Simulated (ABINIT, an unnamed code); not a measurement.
# A GW chain in ABINIT: Ga2O3 (C2/m)

Aim: the G0W0 gap of Ga2O3 (C2/m) on PBE, step by step.

Main program and level: ABINIT 10.8.3; PBE and many-body steps on it, plane waves.

**The experiments to reproduce.**

- Gap 4.88 eV: optical direct gap from Tauc plot; optical transmission, Tauc plot; film (as-deposited 50 nm PLD film, (-201) oriented) on c-plane sapphire (“beta-phase (AlxGa1-x)2O3 thin film with Al composition more than 70%”, 2020, arxiv:2005.05799).

- Gap 5.04 eV: direct optical gap from Tauc plot; UV-vis transmittance; 300 K; film (two-step MBE film, (-201) oriented) on c-sapphire (“Structural and surface characterizations of 2D β-In2Se3/3D β-Ga2O3 heterostructures grown on c-Sapphire substrates by molecular beam epitaxy”, 2024, pmc:10907755).

- Gap 4.5 eV: optical absorption edge from ellipsometry; spectroscopic ellipsometry; film (oxidised 75 nm GaSe layer, annealed at 800 C in oxygen) on Al2O3 (“Thin Ga2O3 Layers by Thermal Oxidation of van der Waals GaSe Nanostructures for Ultraviolet Photon Sensing”, 2024, pmc:11320379).

- Gap 5.135 eV: direct optical gap from Tauc plot, annealed film; UV-Vis absorption, Tauc plot; 300 K; film (RF sputtered on (0001) sapphire, annealed in air at 800 C, about 123 nm thick) (“High-Performance Deep Ultraviolet Photodetector Based on NiO/β-Ga2O3 Heterojunction”, 2020, pmc:7036083).

- Gap 4.65 eV: direct optical gap from Tauc extrapolation, as-deposited; optical transmittance, Tauc plot; film (polycrystalline sputtered film, about 164 nm, on sapphire, not annealed) on Al2O3 (0006) (“Effects of Post Annealing on Electrical Performance of Polycrystalline Ga2O3 Photodetector on Sapphire”, 2020, pmc:7206477).

This is a selection; 6 further reports are not listed.

### Step 1. Set-up

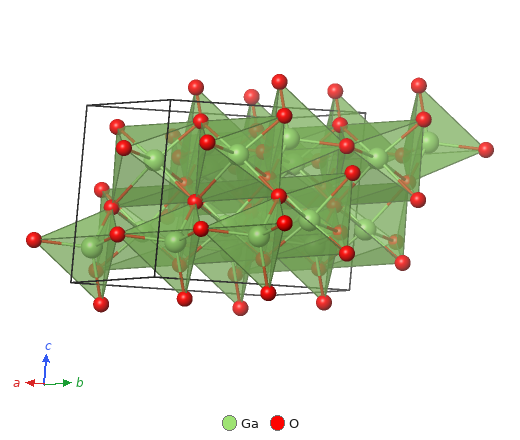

The starting structure, seen slightly off an axis (gallium green, oxygen red). 1×2×1 cells are drawn. This picture shows the conventional cell, with its axes. Some periodic images of atoms are drawn too.

The cell and positions come from the Crystallography Open Database and are kept as given unless a step says otherwise.

### Step 2. Ground state

This step: ABINIT 10.8.3; DFT, PBE, plane waves, norm-conserving pseudopotentials.

The ground-state density comes first.

File run.abi:

```
acell 3*1.0 Angstrom
rprim 
  6.107000000000 -1.518550000000 0.000000000000
  6.107000000000 1.518550000000 0.000000000000
  -1.385988895900 0.000000000000 5.630008738000
ntypat 2
znucl 31 8
natom 10
typat 1 1 1 1 2 2 2 2 2 2
xred 
  0.090500000000 0.090500000000 0.794600000000
  0.909500000000 0.909500000000 0.205400000000
  0.658660000000 0.658660000000 0.314020000000
  0.341340000000 0.341340000000 0.685980000000
  0.164500000000 0.164500000000 0.109800000000
  0.835500000000 0.835500000000 0.890200000000
  0.173300000000 0.173300000000 0.563200000000
  0.826700000000 0.826700000000 0.436800000000
  0.495900000000 0.495900000000 0.256600000000
  0.504100000000 0.504100000000 0.743400000000
pp_dirpath "pseudos"
pseudos "Ga.upf, O.upf"
ecut 45
ngkpt 8 8 4
nshiftk 1
shiftk 0 0 0
kptopt 1
chksymbreak 0
nband 69
occopt 1
tolvrs 1e-10
nstep 60
prtwf 0
optforces 0
optstress 0
indata_prefix "in"
outdata_prefix "out"
tmpdata_prefix "tmp"
```

Launch:

```bash
$ OMP_NUM_THREADS=1 mpirun -n 16 abinit run.abi > log
```

Numbers of over 12 decimals in the logs are rounded to 6 here.

The program printed:

```text
.Version 10.8.3 of ABINIT. v10.8.2 released Aug 2026.

 Symmetries : space group C2/m (# 12); Bravais mC (1-face-center monocl.)
================================================================================
 Values of the parameters that define the memory need of the present run
     intxc =       0    ionmov =       0      iscf =       7    lmnmax =       6
     lnmax =       6     mgfft =      72  mpssoang =       3    mqgrid =    3213
     natom =      10  nloc_mem =       1    nspden =       1   nspinor =       1
    nsppol =       1      nsym =       4    n1xccc =    2501    ntypat =       2
    occopt =       1   xclevel =       2
-    mband =          69        mffmem =           1         mkmem =           5
       mpw =       10187          nfft =      373248          nkpt =          78
================================================================================
  Rough estimation (10% accuracy) of disk space for files :
================================================================================

--------------------------------------------------------------------------------
------------- Echo of variables that govern the present computation ------------
--------------------------------------------------------------------------------
 -outvars: echo values of preprocessed input variables --------
            acell      1.8897261259E+00  1.8897261259E+00  1.8897261259E+00 Bohr

      chksymbreak           0
             ecut      4.50000000E+01 Hartree
-          fftalg         312

              ixc     -101130
              kpt      0.00000000E+00  0.00000000E+00  0.00000000E+00
                       1.25000000E-01  0.00000000E+00  0.00000000E+00
                       2.50000000E-01  0.00000000E+00  0.00000000E+00
                       3.75000000E-01  0.00000000E+00  0.00000000E+00
                       5.00000000E-01  0.00000000E+00  0.00000000E+00
                       1.25000000E-01  1.25000000E-01  0.00000000E+00
                       2.50000000E-01  1.25000000E-01  0.00000000E+00
                       3.75000000E-01  1.25000000E-01  0.00000000E+00
                       5.00000000E-01  1.25000000E-01  0.00000000E+00
   [... 39 further rows ...]
                      -3.75000000E-01  5.00000000E-01  2.50000000E-01
                      -2.50000000E-01  5.00000000E-01  2.50000000E-01
                       outvar_i_n : Printing only first  50 k-points.
         kptrlatt        8    0    0      0    8    0      0    0    4
          kptrlen      4.38272842E+01
P           mkmem           5
            natom          10
            nband          69
            ngfft          72      72      72
             nkpt          78
            nstep          60
             nsym           4
           ntypat           2
              occ      2.000000  2.000000  2.000000  2.000000  2.000000  2.000000
                       2.000000  2.000000  2.000000  2.000000  2.000000  2.000000
                       2.000000  2.000000  2.000000  2.000000  2.000000  2.000000
                       2.000000  2.000000  2.000000  2.000000  2.000000  2.000000
                       2.000000  2.000000  2.000000  2.000000  2.000000  2.000000
                       2.000000  2.000000  2.000000  2.000000  2.000000  2.000000
                       2.000000  2.000000  2.000000  2.000000  2.000000  2.000000
                       2.000000  2.000000  2.000000  2.000000  2.000000  2.000000
                       2.000000  2.000000  2.000000  2.000000  2.000000  2.000000
                       2.000000  2.000000  2.000000  2.000000  2.000000  2.000000
                       0.000000  0.000000  0.000000  0.000000  0.000000  0.000000
[...]
optforces           0
        optstress           0
            prtwf           0
            rprim      6.1070000000E+00 -1.5185500000E+00  0.0000000000E+00
[...]
spgroup          12

           tolvrs      1.00000000E-10

             xred      9.0500000000E-02  9.0500000000E-02  7.9460000000E-01
[...]
znucl       31.00000    8.00000

================================================================================

 chkinp: Checking input parameters for consistency.

================================================================================
== DATASET  1 ==================================================================
-   mpi_nproc: 16, omp_nthreads: 1 (-1 if OMP is not activated)

--- !DatasetInfo
iteration_state: {dtset: 1, }
dimensions: {natom: 10, nkpt: 78, mband: 69, nsppol: 1, nspinor: 1, nspden: 1, mpw: 10187, }
cutoff_energies: {ecut:  45.0, pawecutdg:  -1.0, }
electrons: {nelect:   1.20000000E+02, charge:   0.00000000E+00, occopt:   1.00000000E+00, tsmear:   1.00000000E-02, }

 Real(R)+Recip(G) space primitive vectors, cartesian coordinates (Bohr,Bohr^-1):
 R(1)= 11.5405575 -2.8696436  0.0000000  G(1)=  0.0433255 -0.1742377  0.0106658
 R(2)= 11.5405575  2.8696436  0.0000000  G(2)=  0.0433255  0.1742377  0.0106658
 R(3)= -2.6191394  0.0000000 10.6391746  G(3)=  0.0000000  0.0000000  0.0939923
 Unit cell volume ucvol=  7.0468120E+02 bohr^3
 Angles (23,13,12)=  1.03413542E+02  1.03413542E+02  2.79276276E+01 degrees

 getcut: wavevector=  0.0000  0.0000  0.0000  ngfft=  72  72  72
         ecut(hartree)=     45.000   => boxcut(ratio)=   2.00517

[...]
_setup2: Arith. and geom. avg. npw (full set) are   10160.699   10160.691

================================================================================

--- !BeginCycle
iteration_state: {dtset: 1, }
solver: {iscf: 7, nstep: 60, nline: 4, wfoptalg: 0, }
tolerances: {tolvrs: 1.00E-10, }

     iter   Etot(hartree)      deltaE(h)  residm     vres2
 ETOT  1  -1085.0325489612    -1.085E+03 6.021E-01 1.540E+04
 ETOT  2  -1089.6746532847    -4.642E+00 1.058E-01 2.741E+04
 ETOT  3  -1092.8046350575    -3.130E+00 4.793E-02 1.203E+03
 ETOT  4  -1092.8548070166    -5.017E-02 3.001E-02 8.056E+02
 ETOT  5  -1092.8999127217    -4.511E-02 1.066E-02 2.154E+02
 ETOT  6  -1092.9184192111    -1.851E-02 4.708E-03 1.935E+01
 ETOT  7  -1092.9197278949    -1.309E-03 3.171E-03 3.945E+00
 ETOT  8  -1092.9200101347    -2.822E-04 1.640E-03 4.815E-01
 ETOT  9  -1092.9200506883    -4.055E-05 1.178E-03 1.244E-02
 ETOT 10  -1092.9200517762    -1.088E-06 8.230E-04 3.998E-03
[...]
ETOT 14  -1092.9200519546    -6.526E-11 3.875E-04 1.633E-07
 ETOT 15  -1092.9200519546    -4.547E-13 2.310E-04 4.711E-08
 ETOT 16  -1092.9200519546    -3.865E-11 2.493E-04 8.457E-09
 ETOT 17  -1092.9200519545     6.889E-11 1.887E-04 1.925E-10
 ETOT 18  -1092.9200519546    -6.071E-11 1.459E-04 7.503E-11

 At SCF step   18       vres2   =  7.50E-11 < tolvrs=  1.00E-10 =>converged.

--- !ResultsGS
iteration_state: {dtset: 1, }
comment   : Summary of ground state results
lattice_vectors:
- [ 11.5405575,  -2.8696436,   0.0000000, ]
- [ 11.5405575,   2.8696436,   0.0000000, ]
- [ -2.6191394,   0.0000000,  10.6391746, ]
lattice_lengths: [  11.89199,   11.89199,   10.95682, ]
lattice_angles: [103.414, 103.414,  27.928, ] # degrees, (23, 13, 12)
lattice_volume:   7.0468120E+02
convergence: {deltae: -6.071E-11, res2:  7.503E-11, residm:  1.459E-04, diffor:  0.000E+00, }
etotal    :  -1.09292005E+03
entropy   :   0.00000000E+00
fermie    :   1.89645069E-01
cartesian_stress_tensor: null
pressure_GPa: null
xred      :
- [  9.0500E-02,   9.0500E-02,   7.9460E-01, Ga]
- [  9.0950E-01,   9.0950E-01,   2.0540E-01, Ga]
- [  6.5866E-01,   6.5866E-01,   3.1402E-01, Ga]
- [  3.4134E-01,   3.4134E-01,   6.8598E-01, Ga]
- [  1.6450E-01,   1.6450E-01,   1.0980E-01,  O]
- [  8.3550E-01,   8.3550E-01,   8.9020E-01,  O]
- [  1.7330E-01,   1.7330E-01,   5.6320E-01,  O]
- [  8.2670E-01,   8.2670E-01,   4.3680E-01,  O]
- [  4.9590E-01,   4.9590E-01,   2.5660E-01,  O]
- [  5.0410E-01,   5.0410E-01,   7.4340E-01,  O]
cartesian_forces: null
force_length_stats: {min: null, max: null, mean: null, }

 Integrated electronic density in atomic spheres:
 ------------------------------------------------
 Atom  Sphere_radius  Integrated_density
[...]
================================================================================

 ----iterations are completed or convergence reached----

 Mean square residual over all n,k,spin=   18.623E-08; max=  14.592E-05
 reduced coordinates (array xred) for   10 atoms
[...]
0.835500000000      0.835500000000      0.890200000000
       0.173300000000      0.173300000000      0.563200000000
       0.826700000000      0.826700000000      0.436800000000
       0.495900000000      0.495900000000      0.256600000000
       0.504100000000      0.504100000000      0.743400000000
 rms dE/dt=  0.0000E+00; max dE/dt=  0.0000E+00; dE/dt below (all hartree)
    1       0.000000000000      0.000000000000      0.000000000000
    2       0.000000000000      0.000000000000      0.000000000000
    3       0.000000000000      0.000000000000      0.000000000000
    4       0.000000000000      0.000000000000      0.000000000000
    5       0.000000000000      0.000000000000      0.000000000000
    6       0.000000000000      0.000000000000      0.000000000000
    7       0.000000000000      0.000000000000      0.000000000000
    8       0.000000000000      0.000000000000      0.000000000000
    9       0.000000000000      0.000000000000      0.000000000000
   10       0.000000000000      0.000000000000      0.000000000000

 cartesian coordinates (angstrom) at end:
[...]
6      8.970990    -0.000000     5.011834
    7      1.336097    -0.000000     3.170821
    8      9.491914     0.000000     2.459188
    9      5.701278    -0.000000     1.444660
   10      5.126733     0.000000     4.185348
 length scales=  1.889726125908  1.889726125908  1.889726125908 bohr
              =  1.000000000000  1.000000000000  1.000000000000 angstroms
 prteigrs : about to open file out_EIG
 Fermi (or HOMO) energy (hartree) =   0.18965   Average Vxc (hartree)=  -0.42978
 Eigenvalues (hartree) for nkpt=  78  k points:
 kpt#   1, nband= 69, wtk=  0.00391, kpt=  0.0000  0.0000  0.0000 (reduced coord)
  -5.01825   -5.01825   -5.01417   -5.01416   -3.20681   -3.20681   -3.20619   -3.20618
  -3.20427   -3.20426   -3.20201   -3.20200   -3.20093   -3.20090   -3.20085   -3.20080
  -0.50489   -0.46265   -0.46139   -0.45705   -0.43937   -0.43914   -0.28966   -0.28845
  -0.28833   -0.28632   -0.28221   -0.28159   -0.28149   -0.28104   -0.27883   -0.27429
  -0.27427   -0.27392   -0.27269   -0.27258   -0.27196   -0.27104   -0.26999   -0.26580
  -0.25996   -0.25815   -0.06776   -0.02787    0.01513    0.03657    0.06028    0.09141
   0.09531    0.10854    0.11706    0.11945    0.12937    0.13126    0.15382    0.16442
   0.16534    0.17224    0.17920    0.18880    0.27994    0.40072    0.43883    0.43991
   0.47769    0.51267    0.53598    0.53958    0.60527
 prteigrs : prtvol=0 or 1, do not print more k-points.

--- !EnergyTerms
iteration_state     : {dtset: 1, }
comment             : Components of total free energy in Hartree
kinetic             :  5.51338311596559E+02
hartree             :  4.25487164038237E+02
xc                  : -1.29139271308462E+02
Ewald energy        : -5.73488384152076E+02
psp_core            :  2.11907401819233E+01
local_psp           : -1.13390064055545E+03
non_local_psp       : -2.54407971755329E+02
total_energy        : -1.09292005195460E+03
total_energy_eV     : -2.97398696697142E+04
band_energy         : -1.30348661355310E+02

== END DATASET(S) ==============================================================
================================================================================

 -outvars: echo values of variables after computation  --------
           etotal     -1.0929200520E+03
            nband          69
             nkpt          78
          spgroup          12
 [... the other variables as echoed above ...]

 Calculation completed.
```

The job ended after 12 min (16 MPI ranks of Arm Neoverse N1, shared host; peak memory 3.6 GiB).

Numbers from this step:

```yaml
total_energy: -29739.8697 eV
gap: 2.457 eV
k_of_the_valence_top: 0.5, 0.375, 0.5
k_of_the_conduction_bottom: 0, 0, 0
least_direct_gap: 2.480 eV
```

The gap is indirect, with the least direct gap 0.02 eV higher.

(Continued in part 2 of 3.)

[Paths, hosts, dates, memory and timing lines, banners, echoed tables and standing remarks are left out of the program output.]

[Logs are printed without paths, hosts, clocks, repeated set-up lines and the standing remarks that a program may print on its own settings, such as how far it seeks lower states.]

[Runs of the session that timed out or met a known fault of the program may be left out.]

[Hosts, paths, dates, database ids (printed as entryN), source tags and the programs' standing remarks are cut or masked in the printed files.]

[G0W0 gaps are taken among the corrected bands and points alone; a level outside them can change the order at an edge.]

[Where the unnamed code stands beside ABINIT at settings called matched, ABINIT's density can come from a denser mesh and the files from another edition; pairs whose starting gaps differed by over 0.03 eV were left out, so agreement reads better than it is.]
